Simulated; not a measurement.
# Carriers in TiO2

How do electrons and holes move in TiO2? Find the band edges, their curvature and the transport coefficients against doping.

Method: DFT PBEsol, scalar-relativistic, plane waves, PAW; PAW set soft_1.

### 1. Set-up

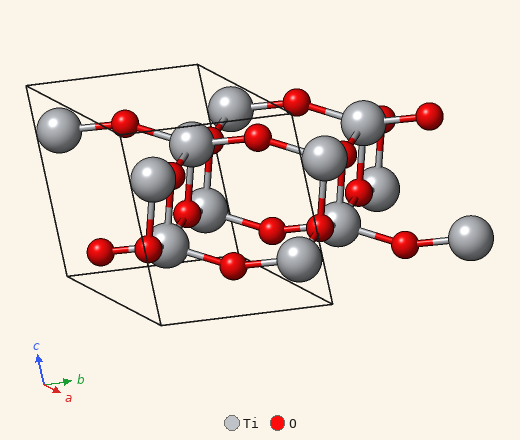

The cell as given, slightly off an axis (titanium light grey, oxygen red). 1×2×1 cells are drawn. This picture shows the conventional cell, with its axes. Some periodic images of atoms are drawn too.

Structure file:

```cif
data_structure
_symmetry_space_group_name_H-M 'C2/c'
_symmetry_Int_Tables_number 15
_cell_length_a 5.4121
_cell_length_b 5.4133
_cell_length_c 5.4720
_cell_angle_alpha 90.000
_cell_angle_beta 118.768
_cell_angle_gamma 90.000
_cell_volume 140.53
loop_
_atom_site_label
_atom_site_type_symbol
_atom_site_symmetry_multiplicity
_atom_site_Wyckoff_symbol
_atom_site_fract_x
_atom_site_fract_y
_atom_site_fract_z
_atom_site_occupancy
Ti1 Ti 4 e 0.50000 0.36589 0.25000 1
O1 O 8 f 0.20999 0.87877 0.66715 1
```

### 2. A first look on a coarse mesh

A coarse mesh with broad smearing shows cheaply whether there is a gap and how far the cell is from rest. The later settings follow from it.

Contents of input.yaml:

```yaml
crystal:
  lattice:
    - [2.706034, -2.706655, 0.0]
    - [2.706034, 2.706655, 0.0]
    - [-2.633531, 0.0, 4.796637]
  atoms:
    - { symbol: Ti, position: [0.13411, 0.86589, 0.25] }
    - { symbol: Ti, position: [0.86589, 0.13411, 0.75] }
    - { symbol: O, position: [0.331221, 0.088755, 0.667149] }
    - { symbol: O, position: [0.668779, 0.911245, 0.332851] }
    - { symbol: O, position: [0.911245, 0.668779, 0.832851] }
    - { symbol: O, position: [0.088755, 0.331221, 0.167149] }
kpoints:
  mp_grid: { grid: [6, 6, 4] }
hamiltonian:
  xc: pbesol
  pseudopotentials: { kind: paw, paw: { folder: soft_1 }, xc_functional: pbe }
scf:
  occupations: { method: gaussian, width: 0.1 }
output:
  forces: true
  stress: true
  eigenvalues: true
basis:
  ecutwfc: 600.0
```

Started as:

```
$ dft run input.yaml --threads 8 --pin off --max-ram 16384MiB --backend cpu --events-out ev --progress --plain --runs-dir out
```

Numbers of over 12 decimals in the logs are rounded to 6 here.

The program printed:

```text
Engine: dft, aarch64-unknown-linux-gnu
Pseudopotentials: kind: paw
Pseudopotential: Ti, paw, valence charge 12, recommended cutoff 420 eV (normal), soft_1/Ti.paw
Pseudopotential: O, paw, valence charge 6, recommended cutoff 420 eV (normal), soft_1/O.paw
Functional definition: PBEsol
  exchange = pbesol_x
  correlation = pbesol_c
Crystal: 6 atoms, lattice volume = 70.264 Å³
Basis set: ecut = 600 eV, 2349 PW (Γ), exchange–correlation on 64×64×90 points (8 copies of the dense FFT grid, shifted against one another)
Bands: 30, of which v1, the nominal top of the filled ones, is band 24 counted from 1 (23 counted from 0)
Symmetry: 4 space group operations
Space group: C2/c (ITA 15), of the structure as read, at distance tolerance 4.1e-5 Å
k-points: 47 of 144
Non-local potential: Ti, projectors of the file, l = 0: 3, l = 1: 2, l = 2: 3, l = 3: 1
Non-local potential: O, projectors of the file, l = 0: 2, l = 1: 2, l = 2: 1
PAW form: soft (Blöchl's): semilocal exchange-correlation on the pseudo side does not see the compensation charge
PAW frozen core: Ti, regenerated for the run's functional, and the local potential with it (the file was generated under x = pbe(κ = 0.804, μ = 0.219515), c = pbe(β = 0.066725))
PAW frozen core: O, regenerated for the run's functional, and the local potential with it (the file was generated under x = pbe(κ = 0.804, μ = 0.219515), c = pbe(β = 0.066725))
PAW one-centre angular grid: Ti, 590 points (default); XC on 64 Gauss nodes
PAW one-centre angular grid: O, 110 points (default); XC on 64 Gauss nodes
Initial density: superposition of atomic densities (chi_scale 0.1, normalization cell, long waves kept (reshape's long-wave potential 0.00 eV rms))
Initial wavefunctions: pseudopotential atomic-orbital guess
Functional: x = pbesol(κ = 0.804, μ = 0.123457), c = pbesol(β = 0.046)
SCF iter   1: F=—  HF=-7199.936504 eV  |F-HF|=—  |Δ(HF+E_count)|=         —  Δρ=4.99e-2  dr2=1.87e0  ethr=3.10e-3  ⟨swp⟩=4.7  Hψ=4931  notcnv=0
preconditioner: auto → Resta (q_TF=auto, 2.560 Å⁻¹)  ε∞=7.9  [insulator: Δε(μ)=2.083 eV  Ē_g=9.519 eV  σ=0.100 eV  W_gap=1.00  n_scr=18 (ndim 8)  ℏωp=25.1 eV  f_vac=0.000  D(μ)=0.00/eV (n_scr^D=0)  ε∞_Penn≈7.9]
SCF iter   2: F=—  HF=-7199.795145 eV  |F-HF|=—  |Δ(HF+E_count)|=   1.41e-1  Δρ=2.99e-2  dr2=7.00e-1  ethr=3.10e-3  ⟨swp⟩=2.0  Hψ=1988  notcnv=0  defer=80
SCF iter   3: F=—  HF=-7199.693178 eV  |F-HF|=—  |Δ(HF+E_count)|=   1.02e-1  Δρ=5.62e-3  dr2=3.96e-2  ethr=1.46e-3  ⟨swp⟩=2.0  Hψ=2090  notcnv=0  defer=80
SCF iter   4: F=—  HF=-7199.699429 eV  |F-HF|=—  |Δ(HF+E_count)|=   6.25e-3  Δρ=2.28e-3  dr2=4.85e-3  ethr=8.25e-5  ⟨swp⟩=2.0  Hψ=1896  notcnv=0  defer=80
SCF iter   5: F=—  HF=-7199.703153 eV  |F-HF|=—  |Δ(HF+E_count)|=   3.72e-3  Δρ=5.50e-4  dr2=1.66e-4  ethr=1.01e-5  ⟨swp⟩=2.0  Hψ=1887  notcnv=0  defer=33
automatic band count: iteration 5 solves 29 bands in place of 30: the levels show a gap, and the empty bands left out lie too high to hold charge; the band table lists the bands solved (type scf.n_extra_bands for more)
SCF iter   6: F=—  HF=-7199.703348 eV  |F-HF|=—  |Δ(HF+E_count)|=   1.96e-4  Δρ=1.36e-4  dr2=1.29e-5  ethr=3.46e-7  ⟨swp⟩=2.0  Hψ=2082  notcnv=0  defer=33
SCF iter   7: F=—  HF=-7199.703371 eV  |F-HF|=—  |Δ(HF+E_count)|=   2.24e-5  Δρ=2.98e-5  dr2=5.97e-7  ethr=2.68e-8  ⟨swp⟩=2.0  Hψ=1988  notcnv=0  defer=33
SCF iter   8: F=-7199.703372 eV  HF=-7199.703372 eV  |F-HF|=6.39e-8  |Δ(HF+E_count)|=   1.26e-6  Δρ=6.38e-6  dr2=3.06e-8  ethr=2.08e-10  ⟨swp⟩=9.0  Hψ=5881  notcnv=0
SCF 1 converged in 8 iterations: F = -7199.703372 eV  dr2 = 3.06e-8
  greatest PAW one-centre occupation: 0.998 electrons in one spin orbital (limit 2), on the Ti atom at site 1 (counted from 0), in its partial waves of l = 0
SCF converged after 8 iterations
Free energy (F): -7199.703372 eV
Harris-Foulkes:  -7199.703372 eV  (|F-HF|=6.39e-8)
Internal energy: -7199.703372 eV  (E = F + TS)
E sigma→0 (E₀):  -7199.703372 eV
Fermi energy:    7.740424 eV
--- Per-component energies (eV) ---
  E_band       = -480.408862
  E_kinetic    = 1224.768620
  E_local      = -3715.669390  (includes V_loc(G=0)·N_el)
  E_nonlocal   = 326.615836
  E_hartree    = 1423.645345
  E_xc         = -513.137420
  E_vxc        = -652.625490  (∫ρ·V_xc dr)
  E_paw        = -2656.273362  (= ΣΔE_a)
  E_vpaw       = -510.787053  (= ΣTr[D̂ρ^β])
  E_aug_tail   = 0.000739  (compensation charges beyond the density's cutoff)
  E_ewald      = -3290.073663
  E_core_change = 0.419921  (= ΣΔE_core)
  E_smearing   = -0.000000  (= −TS)
  E_closure    = -0.000000  (closes the sum)
  Σ components = -7199.703372   (vs F -7199.703372, Δ=0.00e0)
--- Forces (eV/Å), atoms counted from 1 ---
  atom   1  Ti     0.00000000     0.04944369     0.00000000
  atom   2  Ti     0.00000000    -0.04944369     0.00000000
  atom   3  O      0.01518941    -0.04461466    -0.23178992
  atom   4  O     -0.01518941     0.04461466     0.23178992
  atom   5  O     -0.01518941    -0.04461466     0.23178992
  atom   6  O      0.01518941     0.04461466    -0.23178992
  max |Σ_I F_I| component: 6.94e-18 eV/Å
--- Stress (GPa, compression-positive) ---
       -7.573228       0.000000      -0.381687
        0.000000      -7.605390       0.000000
       -0.381687       0.000000      -7.363371
  P = ⅓ Tr σ = -7.5140 GPa (-75.140 kbar)
--- Band table (eV; the first three rows and the last of 47) ---
  k-point 0: bands = [... 20 lower, 5.9658, 6.0114, 6.2849, 6.2906, 8.7575, 9.4888, 10.5310, 10.5400, ... 1 higher]
  k-point 1: bands = [... 20 lower, 5.6733, 5.6907, 6.4979, 6.5004, 8.8579, 9.3745, 10.3977, 10.4096, ... 1 higher]
  k-point 2: bands = [... 20 lower, 5.4804, 5.4804, 6.6026, 6.6026, 9.1094, 9.1094, 10.3592, 10.3592, ... 1 higher]
  k-point 46: bands = [... 20 lower, 4.6994, 4.6994, 6.7019, 6.7019, 9.9641, 9.9641, 10.4249, 10.4249, ... 1 higher]
```

The job ended after 1.2 s (8 threads of Arm Neoverse V2, shared host; peak memory 0.56 GiB).

A gap read on the k-mesh alone can miss the band edges.

Numbers from this step:

| Item | Value |
| --- | --- |
| free energy | -7199.7034 eV |
| pressure | -7.514 GPa |
| energy per atom | -1199.9506 eV |
| volume per atom | 11.71 Å³/atom |
| VBM k | -0.5, -0.5, 0 |
| CBM k | 0, 0, 0 |
| gap on the ground-state mesh | 2.035 eV |
| direct gap on the ground-state mesh | 2.358 eV |

Force by atom:

```tsv
atom	x (eV/Å)	y (eV/Å)	z (eV/Å)	size
Ti1	0.000	0.049	0.000	0.049
Ti2	0.000	-0.049	0.000	0.049
O3	0.015	-0.045	-0.232	0.237
O4	-0.015	0.045	0.232	0.237
O5	-0.015	-0.045	0.232	0.237
O6	0.015	0.045	-0.232	0.237
```

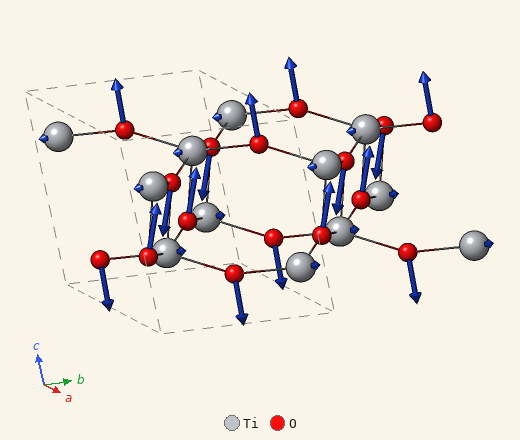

Force as arrows, the longest 0.237 eV/Å. 1×2×1 conventional cells are drawn. Some periodic images of atoms are drawn too.

The cell starts stretched (-7.5 GPa), and the mesh shows a gap of 2.03 eV.

### 3. Relaxation

Gaps and masses hang on the geometry, which is therefore relaxed at this level first.

input.yaml, the sections that differ from step 2:

```yaml
kpoints:
  mp_grid: { grid: [6, 6, 6] }
scf:
  occupations: { method: gaussian, width: 0.02 }
output:
  forces: true
  stress: true
  eigenvalues: true
  write_density: true
  write_potential: true
  elf: true
  volumetric_format: npy
relax:
  adjacent_minimum: "off"
  f_tol: 0.005
  max_steps: 80
  cell: { stress_tol: 0.05 }
# crystal, hamiltonian, basis: as in step 2
```

The program printed:

```text
[...]
Crystal: 6 atoms, lattice volume = 70.264 Å³
Basis set: ecut = 600 eV, 2349 PW (Γ), exchange–correlation on 64×64×90 points (8 copies of the dense FFT grid, shifted against one another)
Bands: 30, of which v1, the nominal top of the filled ones, is band 24 counted from 1 (23 counted from 0)
Symmetry: 4 space group operations
[...]
k-points: 68 of 216
[...]
SCF iter   1: F=—  HF=-7199.936594 eV  |F-HF|=—  |Δ(HF+E_count)|=         —  Δρ=4.99e-2  dr2=1.87e0  ethr=3.10e-3  ⟨swp⟩=5.7  Hψ=7347  notcnv=0
[...]
SCF iter   8: F=-7199.703375 eV  HF=-7199.703374 eV  |F-HF|=6.39e-8  |Δ(HF+E_count)|=   1.25e-6  Δρ=6.35e-6  dr2=3.07e-8  ethr=2.08e-10  ⟨swp⟩=14.0  Hψ=14417  notcnv=0
SCF 1 converged in 8 iterations: F = -7199.703375 eV  dr2 = 3.07e-8
[...]
relax step   1: F+E_penalty+E_count = -7199.70337456 eV  Δ(F+E_penalty+E_count) = +0.000e0 eV  max|allowed force component| = 2.318e-1 eV/Å  Δτ_max = 0.0000 Å  P = -7.514 GPa  Ω = 70.264 Å³  (8 SCF iters, dr2 threshold 1.00e-7 eV, accepted)
Crystal: 6 atoms, lattice volume = 68.556 Å³
Basis set: ecut = 600 eV, 2295 PW (Γ), exchange–correlation on 64×64×90 points (8 copies of the dense FFT grid, shifted against one another)
[...]
iter 1 solved again at ethr=2.45e-5 eV; its pass at ethr=3.10e-3 eV (dr2=1.18e-2 eV) is discarded
[...]
SCF iter   6: F=-7199.760623 eV  HF=-7199.760623 eV  |F-HF|=5.68e-7  |Δ(HF+E_count)|=   1.16e-5  Δρ=2.04e-5  dr2=4.00e-7  ethr=1.25e-9  ⟨swp⟩=7.2  Hψ=14548  notcnv=0
SCF 2 converged in 6 iterations: F = -7199.760623 eV  dr2 = 4.00e-7
relax step   2: F+E_penalty+E_count = -7199.76062315 eV  Δ(F+E_penalty+E_count) = -5.725e-2 eV  max|allowed force component| = 7.577e-2 eV/Å  Δτ_max = 0.0055 Å  P = -2.381 GPa  Ω = 68.556 Å³  energy of the carried Pulay correction = +1.842e-4 eV  (6 SCF iters, dr2 threshold 6.00e-7 eV, accepted)
Crystal: 6 atoms, lattice volume = 67.787 Å³
Basis set: ecut = 600 eV, 2275 PW (Γ), exchange–correlation on 64×64×90 points (8 copies of the dense FFT grid, shifted against one another)
[...]
SCF iter   5: F=-7199.767886 eV  HF=-7199.767886 eV  |F-HF|=3.59e-7  |Δ(HF+E_count)|=   6.41e-6  Δρ=3.94e-5  dr2=4.56e-7  ethr=1.25e-9  ⟨swp⟩=7.9  Hψ=15062  notcnv=0
SCF 3 converged in 5 iterations: F = -7199.767886 eV  dr2 = 4.56e-7
relax step   3: F+E_penalty+E_count = -7199.76788587 eV  Δ(F+E_penalty+E_count) = -7.263e-3 eV  max|allowed force component| = 8.536e-2 eV/Å  Δτ_max = 0.0062 Å  P = +0.234 GPa  Ω = 67.787 Å³  energy of the carried Pulay correction = +2.688e-4 eV  (5 SCF iters, dr2 threshold 6.00e-7 eV, accepted)
[...]
relax step   4: F+E_penalty+E_count = -7199.77066415 eV  Δ(F+E_penalty+E_count) = -2.778e-3 eV  max|allowed force component| = 3.803e-2 eV/Å  Δτ_max = 0.0229 Å  P = +0.102 GPa  Ω = 67.824 Å³  energy of the carried Pulay correction = +2.646e-4 eV  (7 SCF iters, dr2 threshold 6.00e-7 eV, accepted)
[...]
relax step   5: F+E_penalty+E_count = -7199.77132717 eV  Δ(F+E_penalty+E_count) = -6.630e-4 eV  max|allowed force component| = 1.602e-2 eV/Å  Δτ_max = 0.0136 Å  P = -0.014 GPa  Ω = 67.929 Å³  energy of the carried Pulay correction = +2.530e-4 eV  (6 SCF iters, dr2 threshold 3.38e-7 eV, accepted)
[...]
relax step   6: F+E_penalty+E_count = -7199.77136867 eV  Δ(F+E_penalty+E_count) = -4.151e-5 eV  max|allowed force component| = 4.920e-3 eV/Å  Δτ_max = 0.0016 Å  P = +0.006 GPa  Ω = 67.898 Å³  energy of the carried Pulay correction = +2.564e-4 eV  (5 SCF iters, dr2 threshold 2.72e-8 eV, accepted)
[...]
relax step   7: F+E_penalty+E_count = -7199.77137349 eV  Δ(F+E_penalty+E_count) = -4.815e-6 eV  max|allowed force component| = 6.239e-5 eV/Å  Δτ_max = 0.0002 Å  P = -0.001 GPa  Ω = 67.902 Å³  energy of the carried Pulay correction = +2.560e-4 eV  (4 SCF iters, dr2 threshold 7.91e-9 eV, accepted)
[...]
SCF iter   5: F=-7199.771139 eV  HF=-7199.771139 eV  |F-HF|=9.09e-12  |Δ(HF+E_count)|=  1.22e-10  Δρ=1.97e-7  dr2=4.39e-12  ethr=1.00e-12  ⟨swp⟩=4.4  Hψ=9950  notcnv=0
SCF 8 converged in 5 iterations: F = -7199.771139 eV  dr2 = 4.39e-12
relax step   8: F+E_penalty+E_count = -7199.77113880 eV  Δ(F+E_penalty+E_count) = +2.347e-4 eV  max|allowed force component| = 7.552e-5 eV/Å  Δτ_max = 0.0000 Å  P = -0.002 GPa  Ω = 67.902 Å³  stress off target by 3.62e-3 GPa  SCF on the basis re-selected at this cell (its energy is not comparable with the rows above)  (5 SCF iters)
basis re-selected at this cell: Δ(F+E_penalty+E_count) = +2.347e-4 eV, ΔP = -0.002 GPa vs the last step (what re-selecting the basis moved, of the pressure what is left beyond the Pulay correction that the steps carried, after the strain that the cell walked since its last selection, with what the two solves' SCF thresholds leave and, on support functions, any second-order correction that the steps lacked; it is no m [...]
SCF converged after 5 iterations
Free energy (F): -7199.771139 eV
[...]
Internal energy: -7199.771139 eV  (E = F + TS)
E sigma→0 (E₀):  -7199.771139 eV
Fermi energy:    8.214213 eV
[...]
--- Forces (eV/Å), atoms counted from 1 ---
  atom   1  Ti     0.00000000    -0.00000929     0.00000000
  atom   2  Ti    -0.00000000     0.00000929    -0.00000000
  atom   3  O     -0.00007552     0.00000258    -0.00001640
  atom   4  O      0.00007552    -0.00000258     0.00001640
  atom   5  O      0.00007552     0.00000258     0.00001640
  atom   6  O     -0.00007552    -0.00000258    -0.00001640
  max |Σ_I F_I| component: 0.00e0 eV/Å
--- Stress (GPa, compression-positive) ---
       -0.003020       0.000000      -0.001351
        0.000000      -0.002958      -0.000000
       -0.001351      -0.000000      -0.000596
  P = ⅓ Tr σ = -0.0022 GPa (-0.022 kbar)
--- Band table (eV; the first three rows and the last of 68) ---
  k-point 0: bands = [... 20 lower, 6.4102, 6.4102, 6.7135, 6.7135, 9.2956, 10.0437, 11.2470, 11.2470, ... 2 higher]
  k-point 1: bands = [... 20 lower, 6.2275, 6.2275, 6.8653, 6.8654, 9.3425, 9.9900, 11.1147, 11.1147, ... 2 higher]
  k-point 2: bands = [... 20 lower, 6.0053, 6.0053, 7.0208, 7.0208, 9.4729, 9.8463, 11.0267, 11.0267, ... 2 higher]
  k-point 67: bands = [... 20 lower, 5.0909, 5.0909, 7.1325, 7.1325, 10.5361, 10.5361, 11.0319, 11.0319, ... 2 higher]
--- Relaxed structure (7 steps of the walk, 7 accepted, 1 SCFs on fresh bases) ---
  F+E_penalty+E_count = -7199.77113880 eV   max|allowed force component| = 7.552e-5 eV/Å   (the final SCF, on the basis selected at the relaxed cell)
  cell:  # Å, volume = 67.9021 Å³
    - [2.665440, -2.665514, -0.019986]
    - [2.665440, 2.665514, -0.019986]
    - [-2.629451, 0.0, 4.798347]
  atoms:
    - { symbol: Ti, position: [0.125006, 0.874994, 0.25] }
    - { symbol: Ti, position: [0.874994, 0.125006, 0.75] }
    - { symbol: O, position: [0.332451, 0.082471, 0.664910] }
    - { symbol: O, position: [0.667549, 0.917529, 0.335090] }
    - { symbol: O, position: [0.917529, 0.667549, 0.835090] }
    - { symbol: O, position: [0.082471, 0.332451, 0.164910] }
```

It took 14 s on 8 threads; peak memory 0.65 GiB; 1.7 min of CPU time.

Relaxation path:

```tsv
step	energy less that of the first step (eV)	largest force component (eV/Å)	pressure (GPa)	volume (Å³)
1	0.0000	0.2318	-7.51	70.26
2	-0.0572	0.0758	-2.38	68.56
3	-0.0645	0.0854	0.23	67.79
4	-0.0673	0.0380	0.10	67.82
5	-0.0680	0.0160	-0.01	67.93
6	-0.0680	0.0049	0.01	67.90
7	-0.0680	0.0001	0.00	67.90
8*	-0.0678	0.0001	0.00	67.90
```

Relaxation steps marked * repeat the geometry before them on a plane-wave basis chosen anew for their cell, so energy and pressure can jump there.

The run keeps the 4 symmetry operations that it works with, so distortions that break them were not tested.

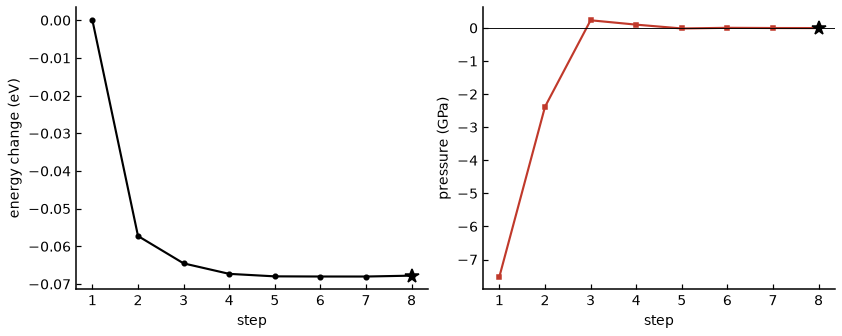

Energy and pressure along the relaxation. Stars mark steps on a basis chosen anew.

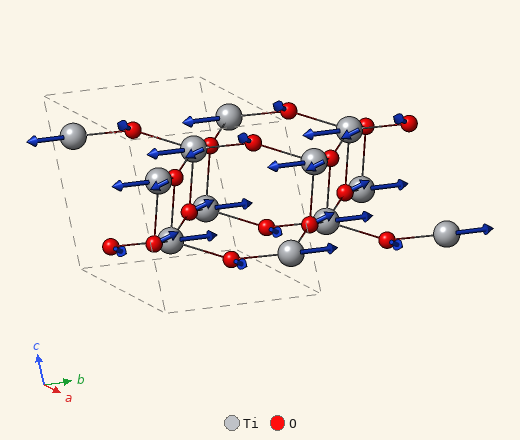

Displacements in the relaxation, exaggerated, measured against the changing cell; the longest in the cell stands for 0.05 Å. 1×2×1 conventional cells are drawn. Some periodic images of atoms are drawn too.

```tsv
cell as run	before	after	change
a (Å)	3.827	3.770	-1.5 %
b (Å)	3.827	3.770	-1.5 %
c (Å)	5.472	5.472	-0.0 %
α (°)	109.89	110.15	+0.2 %
β (°)	109.89	110.15	+0.2 %
γ (°)	90.01	90.00	-0.0 %
volume (Å³/atom)	11.71	11.32	-3.4 %
```

The atoms that moved most (Å, as changes of fractional coordinates times the final cell):

```tsv
atom	dx	dy	dz	length
Ti1	0.000	0.049	0.000	0.049
Ti2	0.000	-0.049	0.000	0.049
O5	0.008	-0.020	0.011	0.024
O3	-0.008	-0.020	-0.011	0.024
O6	-0.008	0.020	-0.011	0.024
O4	0.008	0.020	0.011	0.024
```

The relaxed structure:

```xyz
6
Lattice="2.6654 -2.6655 -0.0200 2.6654 2.6655 -0.0200 -2.6295 0.0000 4.7983" Properties=species:S:1:pos:R:3 pbc="T T T"
Ti    2.0081    1.9991    1.1796
Ti    0.6934   -1.9991    3.5788
O    -0.6424   -0.6663    3.1822
O     3.3438    0.6663    1.5762
O     2.0291   -0.6663    3.9754
O     0.6723    0.6663    0.7830
```

Numbers from this step:

```
free energy                         : -7199.7711 eV
pressure                            : -0.002191 GPa
energy per atom                     : -1199.9619 eV
volume per atom                     : 11.32 Å³/atom
gap on the ground-state mesh        : 2.163 eV
direct gap on the ground-state mesh : 2.452 eV
```

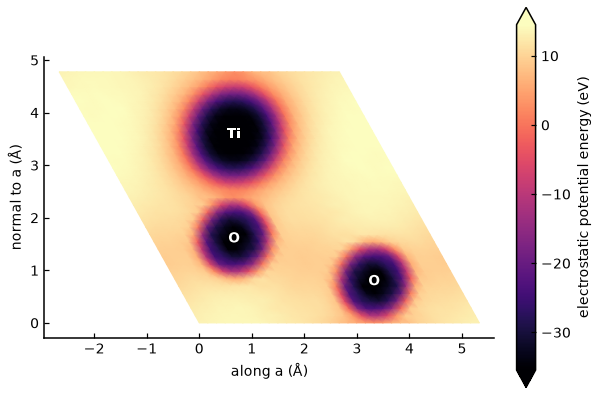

Electrostatic potential energy in the ac plane of the conventional cell at fractional y = 0.125, with atoms of Ti and O within 0.2 Å of it. With pseudopotentials it is smooth inside the atoms' cores, unlike the true potential. The map starts off the cell's origin, so that atoms lie inside it.

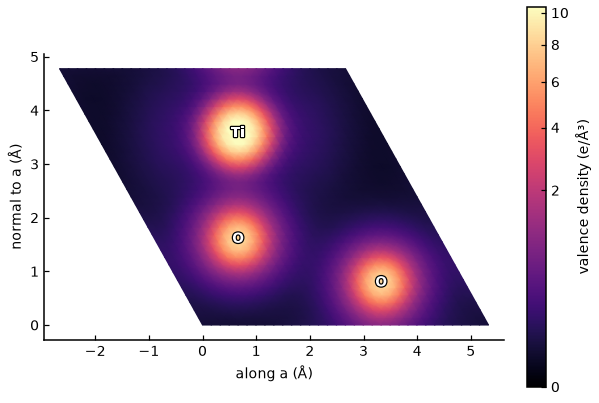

Valence density in the ac plane of the conventional cell at fractional y = 0.125, with atoms of Ti and O within 0.2 Å of it. It is the smooth field of the valence electrons, not physical close to the nuclei. The map starts off the cell's origin, so that atoms lie inside it. The colour scale is stretched toward low values.

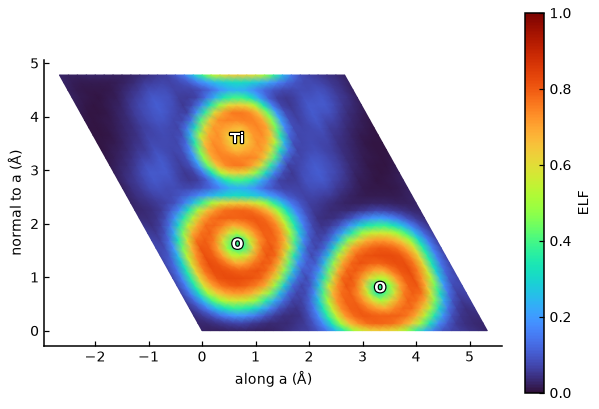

ELF in the ac plane of the conventional cell at fractional y = 0.125, with atoms of Ti and O within 0.2 Å of it. It is the smooth field of the valence electrons, not physical close to the nuclei. The map starts off the cell's origin, so that atoms lie inside it.

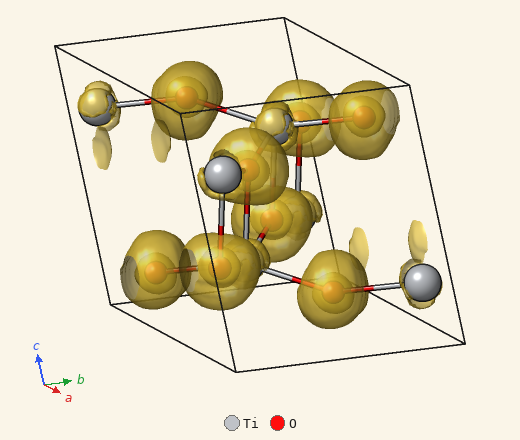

Surface of ELF = 0.74.

The relaxation ends with a largest force component of 7.6e-5 eV/Å and a pressure of 0.00 GPa.

(Continued in part 2 of 2.)

[Launcher and loader lines and one remark on files are left out of these logs.]

[Logs are printed without paths, hosts, clocks, repeated set-up lines and the standing remarks that a program may print on its own settings, such as how far it seeks lower states.]

[Hosts, paths, dates, database ids (printed as entryN), source tags and the programs' standing remarks are cut or masked in the printed files.]
